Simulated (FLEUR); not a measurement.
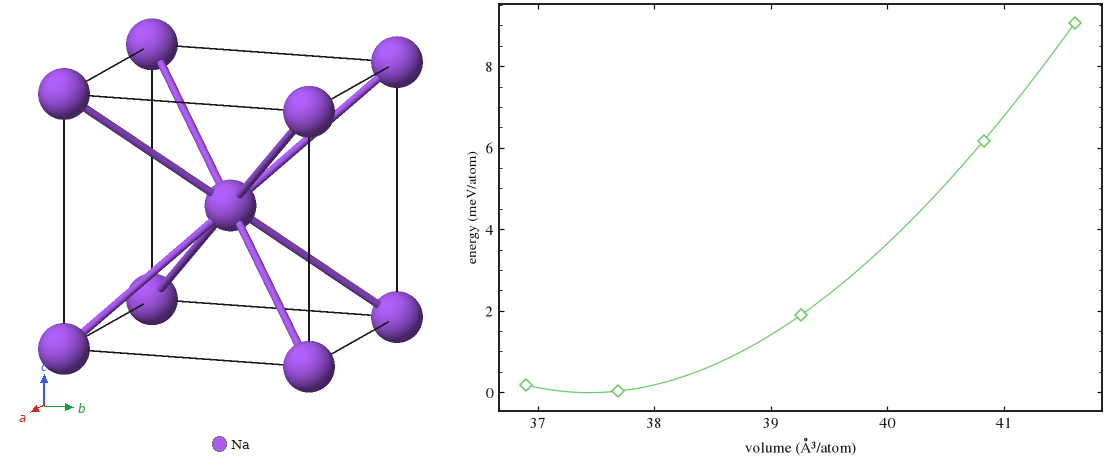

The picture above shows the energy against volume for Na, space group Im-3m (No. 229). The conventional cell is drawn beside the plot.

Starting cell:
```
CELL_PARAMETERS angstrom
-2.14100 2.14100 2.14100
2.14100 -2.14100 2.14100
2.14100 2.14100 -2.14100
ATOMIC_POSITIONS crystal
Na 0.00000 0.00000 0.00000
```

Method: all-electron LAPW DFT, no spin polarisation; energies at scaled volumes of the given cell, shape and fractions fixed, counted from the fit's minimum, third-order Birch-Murnaghan fit (FLEUR MaX-R8.1 (later development tree)). Level: AM05.

- k mesh: 9×9×9
- occupations: Fermi–Dirac
- smearing width: 0.05 eV
- potentials: all electron
- program settings: basis FLAPW, kmax 4.1 1/bohr

This calculation gives: equilibrium volume 37.44 Å³/atom and bulk modulus 7.50 GPa.

Now the level changes from AM05 to PBE. The second calculation uses k mesh 9×9×9. What happens?

The equilibrium volume falls from 37.44 to 36.94 Å³/atom (−1.3 %) and the bulk modulus rises from 7.50 to 7.80 GPa (+4.0 %).

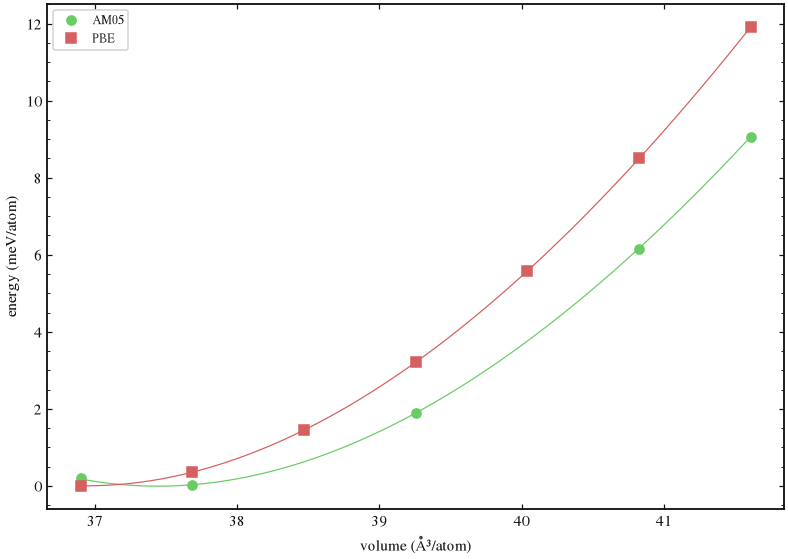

The two results together.

For PBE, limits of the calculation: the fit and the printed pressures don't fully agree, or the minimum lies near the end of the range.

V0 and the bulk modulus come from third-order Birch–Murnaghan fits.
